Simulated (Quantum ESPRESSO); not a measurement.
# CaO (Lime): functionals and potentials for phonons, part 2 of 5

Wanted: the same phonon run on CaO (Lime) at several levels.

Quantum ESPRESSO 7.5; DFT LDA, scalar-relativistic, plane waves, PseudoDojo norm-conserving pseudopotentials.

So far. Step 2 (A first look): A gap of 3.5 eV opens on this mesh, so the crystal is taken as an insulator; the start stands at -7.6 GPa. Step 4 (Self-consistent run for the response): The cell stands at -0.029 GPa, close enough for phonons.

### 5. Linear response at Γ

At q = 0 one unit cell holds all displacements; symmetry groups them into irreducible representations that are solved one by one. The response to a field gives ε∞ and the Born charges, which polar modes need.

Input file ph.in:

```
phonons
 &inputph
    prefix='x',
    outdir='./tmp',
    fildyn='g.dyn',
    tr2_ph=1.0d-18,
    epsil=.true.,
 /
0.000000000000 0.000000000000 0.000000000000
```

Started as:

```sh
OMP_NUM_THREADS=1 mpirun -n 4 ph.x -nk 4 -in ph.in > ph.out
```

The log of the run:

```text
[banners, grids, parts of the stress and lines that vanish by symmetry left out]
[banner, memory and clock lines left out]
Program PHONON v.7.5

     ./tmp/x.save/

     IMPORTANT: XC functional enforced from input :
     Exchange-correlation= PW
                           (   1   4   0   0   0   0   0)
     Any further DFT definition will be discarded
     Please, verify this is what you really want

     G-vector sticks info

     Reading collected, re-writing distributed wavefunctions in ./tmp/

     Number and degeneracy of irreps per q-point
       N         xq(1)         xq(2)         xq(3)   N irreps
       1   0.000000000   0.000000000   0.000000000       2
        3   3

     Calculation of q =    0.0000000   0.0000000   0.0000000

     phonons

     bravais-lattice index     =            0
     lattice parameter (alat)  =       6.2858  a.u.
     unit-cell volume          =     175.6196 (a.u.)^3
     number of atoms/cell      =            2
     number of atomic types    =            2
     kinetic-energy cut-off    =      84.0000  Ry
     charge density cut-off    =     336.0000  Ry
     convergence threshold     =      1.0E-18
     beta                      =       0.7000
     number of iterations used =            4
     Exchange-correlation= PW
                           (   1   4   0   0   0   0   0)

     celldm(1)=    6.28583  celldm(2)=    0.00000  celldm(3)=    0.00000
     celldm(4)=    0.00000  celldm(5)=    0.00000  celldm(6)=    0.00000

     crystal axes: (cart. coord. in units of alat)
               a(1) = ( -0.7071  0.0000  0.7071 )
               a(2) = (  0.0000  0.7071  0.7071 )
               a(3) = ( -0.7071  0.7071  0.0000 )

     reciprocal axes: (cart. coord. in units 2 pi/alat)
               b(1) = ( -0.7071 -0.7071  0.7071 )
               b(2) = (  0.7071  0.7071  0.7071 )
               b(3) = ( -0.7071  0.7071 -0.7071 )

     Atoms inside the unit cell:

     Cartesian axes

     site n.  atom      mass           positions (alat units)
        1  Ca     40.0780   tau(    1) = (    0.00000    0.00000    0.00000  )
        2  O      15.9990   tau(    2) = (   -0.70711    0.70711    0.70711  )

     Computing dynamical matrix for
                    q = (   0.0000000   0.0000000   0.0000000 )

     49 Sym.Ops. (with q -> -q+G )

     G cutoff =  336.2829  (  18197 G-vectors)     FFT grid: ( 40, 40, 40)
     number of k points=    29
                       cart. coord. in units 2pi/alat
        k(    1) = (   0.0000000   0.0000000   0.0000000), wk =   0.0039062
        k(    2) = (  -0.0883883   0.0883883  -0.0883883), wk =   0.0312500
        k(    3) = (  -0.1767767   0.1767767  -0.1767767), wk =   0.0312500
        [... further k-points left out ...]

     PseudoPot. # 1 for Ca read from file:
     ./pseudo/Ca.upf
     Pseudo is Norm-conserving + core correction, Zval = 10.0
     Using radial grid of 1724 points,  6 beta functions with:
                l(1) =   0
                l(2) =   0
                l(3) =   1
                l(4) =   1
                l(5) =   2
                l(6) =   2

     PseudoPot. # 2 for O  read from file:
     ./pseudo/O.upf
     Pseudo is Norm-conserving + core correction, Zval =  6.0
     Using radial grid of  926 points,  5 beta functions with:
                l(1) =   0
                l(2) =   0
                l(3) =   1
                l(4) =   1
                l(5) =   2

     Mode symmetry, O_h (m-3m)  point group:

     Electric field:
     Dielectric constant
     Born effective charges as d Force / d E

     Atomic displacements:
     There are    2 irreducible representations

     Representation     1      3 modes -  To be done

     Representation     2      3 modes -  To be done

     Alpha used in Ewald sum =   2.8000

     Electric Fields Calculation

      iter #   1   av.it.:   7.1
      thresh= 1.000E-02 alpha_mix =  0.700 |ddv_scf|^2 =  3.671E-08

      iter #   2   av.it.:  12.8
      thresh= 1.916E-05 alpha_mix =  0.700 |ddv_scf|^2 =  3.990E-09

      iter #   3   av.it.:  12.6
      thresh= 6.317E-06 alpha_mix =  0.700 |ddv_scf|^2 =  1.085E-10

      iter #   4   av.it.:  12.6
      thresh= 1.042E-06 alpha_mix =  0.700 |ddv_scf|^2 =  2.443E-12

      iter #   5   av.it.:  12.3
      thresh= 1.563E-07 alpha_mix =  0.700 |ddv_scf|^2 =  6.590E-14

      iter #   6   av.it.:  12.3
      thresh= 2.567E-08 alpha_mix =  0.700 |ddv_scf|^2 =  2.443E-16

      iter #   7   av.it.:  12.3
      thresh= 1.563E-09 alpha_mix =  0.700 |ddv_scf|^2 =  1.324E-17

      iter #   8   av.it.:  12.4
      thresh= 3.638E-10 alpha_mix =  0.700 |ddv_scf|^2 =  2.028E-20

     End of electric fields calculation

          Dielectric constant in cartesian axis

          (       3.869322068      -0.000000000       0.000000000 )
          (      -0.000000000       3.869322068       0.000000000 )
          (       0.000000000       0.000000000       3.869322068 )

          Effective charges (d Force / dE) in cartesian axis without acoustic sum rule applied (asr)

           atom    1  Ca    Mean Z*:        2.37862
      Ex  (        2.37862       -0.00000        0.00000 )
      Ey  (       -0.00000        2.37862        0.00000 )
      Ez  (       -0.00000        0.00000        2.37862 )
           atom    2  O     Mean Z*:       -2.37853
      Ex  (       -2.37853       -0.00000       -0.00000 )
      Ey  (       -0.00000       -2.37853        0.00000 )
      Ez  (       -0.00000        0.00000       -2.37853 )

          Effective charges Sum: Mean:        0.00009
              0.00009       -0.00000       -0.00000
             -0.00000        0.00009        0.00000
             -0.00000        0.00000        0.00009

          Effective charges (d Force / dE) in cartesian axis with asr applied:
           atom    1  Ca    Mean Z*:        2.37857
      E*x (        2.37857        0.00000        0.00000 )
      E*y (        0.00000        2.37857       -0.00000 )
      E*z (        0.00000       -0.00000        2.37857 )
           atom    2  O     Mean Z*:       -2.37857
      E*x (       -2.37857       -0.00000       -0.00000 )
      E*y (       -0.00000       -2.37857        0.00000 )
      E*z (       -0.00000        0.00000       -2.37857 )

     Representation #   1 modes #   1   2   3

     Self-consistent Calculation

      iter #   1   av.it.:   7.5
      thresh= 1.000E-02 alpha_mix =  0.700 |ddv_scf|^2 =  7.593E-07

      iter #   2   av.it.:  12.7
      thresh= 8.714E-05 alpha_mix =  0.700 |ddv_scf|^2 =  1.600E-08

      iter #   3   av.it.:  13.1
      thresh= 1.265E-05 alpha_mix =  0.700 |ddv_scf|^2 =  6.826E-10

      iter #   4   av.it.:  13.0
      thresh= 2.613E-06 alpha_mix =  0.700 |ddv_scf|^2 =  1.332E-11

      iter #   5   av.it.:  13.0
      thresh= 3.649E-07 alpha_mix =  0.700 |ddv_scf|^2 =  2.089E-13

      iter #   6   av.it.:  12.7
      thresh= 4.570E-08 alpha_mix =  0.700 |ddv_scf|^2 =  5.233E-16

[...]
End of self-consistent calculation

     Convergence has been achieved

     Representation #   2 modes #   4   5   6

     Self-consistent Calculation

[...]
iter #   2   av.it.:  12.8
      thresh= 1.185E-04 alpha_mix =  0.700 |ddv_scf|^2 =  1.713E-07

      iter #   3   av.it.:  12.6
      thresh= 4.138E-05 alpha_mix =  0.700 |ddv_scf|^2 =  1.428E-09

      iter #   4   av.it.:  12.4
      thresh= 3.779E-06 alpha_mix =  0.700 |ddv_scf|^2 =  4.004E-12

      iter #   5   av.it.:  12.7
      thresh= 2.001E-07 alpha_mix =  0.700 |ddv_scf|^2 =  2.096E-14

      iter #   6   av.it.:  12.6
      thresh= 1.448E-08 alpha_mix =  0.700 |ddv_scf|^2 =  1.781E-16

      iter #   7   av.it.:  13.2
      thresh= 1.335E-09 alpha_mix =  0.700 |ddv_scf|^2 =  1.166E-18

      iter #   8   av.it.:  12.7
      thresh= 1.080E-10 alpha_mix =  0.700 |ddv_scf|^2 =  5.446E-20

     End of self-consistent calculation

     Convergence has been achieved

     Number of q in the star =    1
     List of q in the star:
          1   0.000000000   0.000000000   0.000000000

          Dielectric constant in cartesian axis

          (       3.869322068      -0.000000000       0.000000000 )
          (      -0.000000000       3.869322068       0.000000000 )
          (       0.000000000       0.000000000       3.869322068 )

          Effective charges (d Force / dE) in cartesian axis without acoustic sum rule applied (asr)

           atom    1  Ca    Mean Z*:        2.37862
      Ex  (        2.37862       -0.00000        0.00000 )
      Ey  (       -0.00000        2.37862        0.00000 )
      Ez  (       -0.00000        0.00000        2.37862 )
           atom    2  O     Mean Z*:       -2.37853
      Ex  (       -2.37853       -0.00000       -0.00000 )
      Ey  (       -0.00000       -2.37853        0.00000 )
      Ez  (       -0.00000        0.00000       -2.37853 )

          Effective charges Sum: Mean:        0.00009
              0.00009       -0.00000       -0.00000
             -0.00000        0.00009        0.00000
             -0.00000        0.00000        0.00009

          Effective charges (d Force / dE) in cartesian axis with asr applied:
           atom    1  Ca    Mean Z*:        2.37857
      E*x (        2.37857        0.00000        0.00000 )
      E*y (        0.00000        2.37857       -0.00000 )
      E*z (        0.00000       -0.00000        2.37857 )
           atom    2  O     Mean Z*:       -2.37857
      E*x (       -2.37857       -0.00000       -0.00000 )
      E*y (       -0.00000       -2.37857        0.00000 )
      E*z (       -0.00000        0.00000       -2.37857 )

     Diagonalizing the dynamical matrix

     q = (    0.000000000   0.000000000   0.000000000 )

 **************************************************************************
     freq (    1) =      -0.006471 [THz] =      -0.215833 [cm-1]
     freq (    2) =      -0.006471 [THz] =      -0.215833 [cm-1]
     freq (    3) =      -0.006471 [THz] =      -0.215833 [cm-1]
     freq (    4) =       8.721085 [THz] =     290.904094 [cm-1]
     freq (    5) =       8.721085 [THz] =     290.904094 [cm-1]
     freq (    6) =       8.721085 [THz] =     290.904094 [cm-1]
 **************************************************************************

     Mode symmetry, O_h (m-3m)  point group:

     freq (   1-   3) =         -0.2  [cm-1]   --> T_1u G_15  G_4- I
     freq (   4-   6) =        290.9  [cm-1]   --> T_1u G_15  G_4- I
```

Wall time 67 s (4 MPI ranks of Arm Neoverse V2, shared host).

This step gave:

```
miss of the charge sum rule                                       : 9.00e-5 e
largest acoustic frequency at the zone centre before the sum rule : -0.22 cm⁻¹
highest optical zone-centre mode (no LO-TO term)                  : 290.9 cm⁻¹
lowest optical zone-centre mode                                   : 290.9 cm⁻¹
mean high-frequency dielectric constant                           : 3.869
largest Born charge in size (third of the trace)                  : 2.379 e
```

Born charge (rows field, columns displacement), before the sum rule (e), principal values of the symmetric part by kind of site:

| atom | atoms with these values | low | middle | high | mean |
| --- | --- | --- | --- | --- | --- |
| Ca1 | 1 | 2.38 | 2.38 | 2.38 | 2.38 |
| O2 | 1 | -2.38 | -2.38 | -2.38 | -2.38 |

In full for O2:

```
-2.38  0.00  0.00
 0.00 -2.38  0.00
 0.00  0.00 -2.38
```

High-frequency dielectric tensor:

```
3.87 0.00 0.00
0.00 3.87 0.00
0.00 0.00 3.87
```

The acoustic modes at Γ come out as far as 0.2 cm⁻¹ from zero, where they should vanish, a small numerical error; the Born charges miss their sum rule by 9.0e-5 e, which is good.

### 6. Modes with the sum rule

A rigid shift of the crystal must cost nothing, but grids and finite bases break this; the acoustic sum rule is imposed before the matrix is diagonalised again. With Born charges the intensities follow, and the static dielectric tensor.

Input file dynmat.in:

```
 &input
    fildyn='g.dyn',
    asr='simple',
    fileig='dynmat.eig',
    lperm=.true.,
 /
```

Started as:

```sh
dynmat.x -in dynmat.in > dynmat.out
```

The log of the run:

```text
[banner, memory and clock lines left out]
Program DYNMAT v.7.5

     Reading Dynamical Matrix from file g.dyn
     ...Force constants read
     ...epsilon and Z* read
     A direction for q was not specified:TO-LO splitting will be absent

     Polarizability (A^3 units)
     multiply by 0.511132 for Clausius-Mossotti correction
         5.942178   -0.000000    0.000000
        -0.000000    5.942178    0.000000
         0.000000    0.000000    5.942178

     IR activities are in (D/A)^2/amu units

# mode   [cm-1]    [THz]      IR
    1     -0.00   -0.0000    0.0000
    2      0.00    0.0000    0.0000
    3      0.00    0.0000    0.0000
    4    290.90    8.7211   11.4153
    5    290.90    8.7211   11.4153
    6    290.90    8.7211   11.4153

Electronic dielectric permittivity tensor (relative, adimensional)
         3.869322   -0.000000    0.000000
        -0.000000    3.869322    0.000000
         0.000000    0.000000    3.869322

 ... with zone-center polar mode contributions
        14.924459   -0.000000   -0.000000
        -0.000000   14.924459   -0.000000
        -0.000000   -0.000000   14.924459
```

Run time: 0.45 s. Hardware: 1 thread.

This step gave:

```yaml
mean_static_dielectric_constant: 14.92
```

Unit eigenvectors of the mass-weighted matrix after the sum rule; no LO-TO term. The modes at Γ (shares of kinetic energy by element, %):

| mode | frequency (cm⁻¹) | symmetry | Ca % | O % |
| --- | --- | --- | --- | --- |
| 1 | 0.0 | acoustic | 71 | 29 |
| 2 | 0.0 | acoustic | 71 | 29 |
| 3 | 0.0 | acoustic | 71 | 29 |
| 4 | 290.9 | T1u | 29 | 71 |
| 5 | 290.9 | T1u | 29 | 71 |
| 6 | 290.9 | T1u | 29 | 71 |

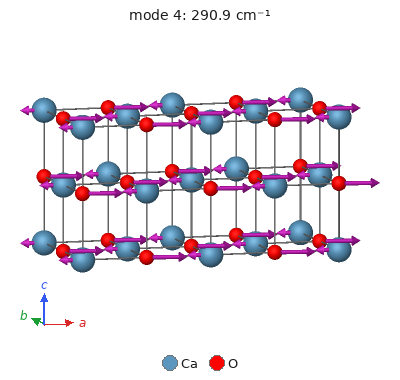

Displacement patterns of mode 4 at Γ; arrows are exaggerated. 2×1×1 conventional cells are drawn. Some periodic images of atoms are drawn too.

Degenerate modes summed, no LO-TO term. Lines of the infrared spectrum (strongest = 100):

| position (cm⁻¹) | lines merged | label | IR intensity, relative |
| --- | --- | --- | --- |
| 291 | 3 | T1u | 100 |

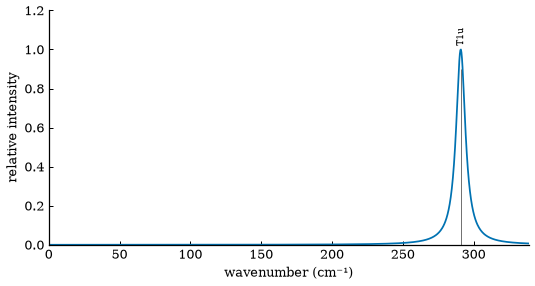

The infrared spectrum, broadened with Lorentzians of width 8 cm⁻¹; bars mark the lines.

Static dielectric tensor (ions relaxed, fixed cell):

```
14.92  0.00  0.00
 0.00 14.92  0.00
 0.00  0.00 14.92
```

The rule moves no optical mode by more than 0.1 cm⁻¹.

### 7. The LO-TO splitting (1 0 0)

A longitudinal polar mode sets up a macroscopic field that stiffens it; the term hangs on the direction from which q goes to zero.

Input file dynmat.in:

```
 &input
    fildyn='g.dyn',
    asr='simple',
    fileig='dynmat.eig',
    q(1)=1.0,
    q(2)=0.0,
    q(3)=0.0,
 /
```

Started as:

```sh
dynmat.x -in dynmat.in > dynmat.out
```

The log of the run:

```text
[banner, memory and clock lines left out]
Program DYNMAT v.7.5

     Reading Dynamical Matrix from file g.dyn
     ...Force constants read
     ...epsilon and Z* read

     Polarizability (A^3 units)
     multiply by 0.511132 for Clausius-Mossotti correction
         5.942178   -0.000000    0.000000
        -0.000000    5.942178    0.000000
         0.000000    0.000000    5.942178

     IR activities are in (D/A)^2/amu units

# mode   [cm-1]    [THz]      IR
    1     -0.00   -0.0000    0.0000
    2      0.00    0.0000    0.0000
    3      0.00    0.0000    0.0000
    4    290.90    8.7211   11.4153
    5    290.90    8.7211   11.4153
    6    571.32   17.1278   11.4153
```

Elapsed: 0.45 s, on 1 thread.

Read from the output:

```
highest mode moved by the LO-TO term : 571.3 cm⁻¹
```

Zone-centre frequencies as printed; negative means imaginary. Modes:

| mode | frequency (cm⁻¹) |
| --- | --- |
| 1 | 0 |
| 2 | 0 |
| 3 | 0 |
| 4 | 290.9 |
| 5 | 290.9 |
| 6 | 571.3 |

The field moves one mode, from 291 to 571 cm⁻¹; the others stay.

### 8. Relaxing the cell and atoms, PBE, PseudoDojo NC

Each level has its own equilibrium cell, and frequencies belong to that cell.

The potential files change with the level, under the same file names as before.

This step: DFT PBE, scalar-relativistic, plane waves, PseudoDojo norm-conserving pseudopotentials (Quantum ESPRESSO 7.5).

Input file relax.in:

```
 &control
    calculation='vc-relax',
    prefix='x',
    outdir='./tmp',
    pseudo_dir='./pseudo',
    tprnfor=.true.,
    tstress=.true.,
    forc_conv_thr=2.0d-05,
    etot_conv_thr=1.0d-07,
    nstep=40,
 /
 &system
    ibrav=0,
    nat=2,
    ntyp=2,
    ecutwfc=101,
    occupations='fixed',
    nbnd=10,
 /
 &electrons
    conv_thr=1.0d-11,
    mixing_beta=0.7,
    electron_maxstep=100,
 /
 &ions
 /
 &cell
    press_conv_thr=0.2,
 /
ATOMIC_SPECIES
 Ca     40.0780  Ca.upf
 O      15.9990  O.upf
CELL_PARAMETERS angstrom
    -2.352061945    0.000000000    2.352061945
     0.000000000    2.352061945    2.352061945
    -2.352061945    2.352061945    0.000000000
ATOMIC_POSITIONS crystal
 Ca     0.000000000   0.000000000   0.000000000
 O      0.500000000   0.500000000   0.500000000
K_POINTS automatic
 8 8 8 0 0 0
```

Started as:

```sh
OMP_NUM_THREADS=1 mpirun -n 4 pw.x -nk 4 -in relax.in > relax.out
```

The log of the run:

```text
[banners, grids, parts of the stress and lines that vanish by symmetry left out]
[banner, memory and clock lines left out]
Program PWSCF v.7.5

[...]
kinetic-energy cutoff     =     101.0000  Ry
     charge density cutoff     =     404.0000  Ry
     scf convergence threshold =      1.0E-11
[...]
energy convergence thresh.=      1.0E-07
     force convergence thresh. =      2.0E-05
     press convergence thresh. =      2.0E-01
     Exchange-correlation= PBE
                           (   1   4   3   4   0   0   0)
[...]
48 Sym. Ops., with inversion, found
[...]
number of k points=    29
[...]
End of self-consistent calculation
[...]
highest occupied, lowest unoccupied level (ev):     8.5327   12.1687
!    total energy              =    -110.77022898 Ry
[...]
convergence has been achieved in  14 iterations
[...]
charge density cutoff     =     404.0000  Ry
     scf convergence threshold =      1.0E-13
[...]
press convergence thresh. =      2.0E-01
     Exchange-correlation= PBE
                           (   1   4   3   4   0   0   0)
[...]
48 Sym. Ops., with inversion, found
[...]
number of k points=    29
[...]
c_bands:  1 eigenvalues not converged
     c_bands:  1 eigenvalues not converged
[...]
End of self-consistent calculation
[...]
highest occupied, lowest unoccupied level (ev):     7.6519   11.3156
!    total energy              =    -110.77453212 Ry
[...]
convergence has been achieved in  12 iterations
[...]
atom    1 type  1   force =    -0.00000000   -0.00000000    0.00000000
     atom    2 type  2   force =    -0.00000000    0.00000000   -0.00000000
     Total force =     0.000000     Total SCF correction =     0.000000
[...]
total   stress  (Ry/bohr**3)                   (kbar)     P=       -0.00
[...]
XML data file, charge density, pseudopotentials, collected wavefunctions
```

Run time: 33 s. Hardware: 4 MPI ranks; 2.2 min of CPU time.

The steps of the relaxation:

| step | energy less that of the first step (eV) | largest force (eV/Å) | pressure (GPa) | volume (Å³) |
| --- | --- | --- | --- | --- |
| 1 | 0.0000 | 0.0000 | 9.62 | 26.02 |
| 2 | -0.0508 | 0.0000 | 3.19 | 27.32 |
| 3 | -0.0584 | 0.0000 | 0.36 | 28.02 |
| 4 | -0.0585 | 0.0000 | 0.02 | 28.11 |
| 5 | -0.0585 | 0.0000 | 0.00 | 28.11 |
| 6 | -0.0585 | 0.0000 | 0.00 | 28.11 |

| conventional cell, symmetrised | before | after | change |
| --- | --- | --- | --- |
| a (Å) | 4.704 | 4.827 | +2.6 % |
| b (Å) | 4.704 | 4.827 | +2.6 % |
| c (Å) | 4.704 | 4.827 | +2.6 % |
| volume (Å³/atom) | 13.01 | 14.06 | +8.0 % |

The relaxed structure:

```
CELL_PARAMETERS angstrom
-2.41332 0.00000 2.41332
0.00000 2.41332 2.41332
-2.41332 2.41332 0.00000
ATOMIC_POSITIONS crystal
Ca 0.00000 0.00000 0.00000
O 0.50000 0.50000 0.50000
```

Read from the output:

```
volume per atom   : 14.06 Å³
pressure          : 0 GPa
gap on the k-mesh : 3.664 eV
```

The volume changes by +8.0 % from the cell with which this run began.

[end of part 2 of 5]

[Host names and launcher messages were left out of these logs when they were recorded.]

[Logs are printed without paths, hosts, clocks, repeated set-up lines and the standing remarks that a program may print on its own settings, such as how far it seeks lower states.]

[Hosts, paths, dates, database ids (printed as entryN), source tags and the programs' standing remarks are cut or masked in the printed files.]
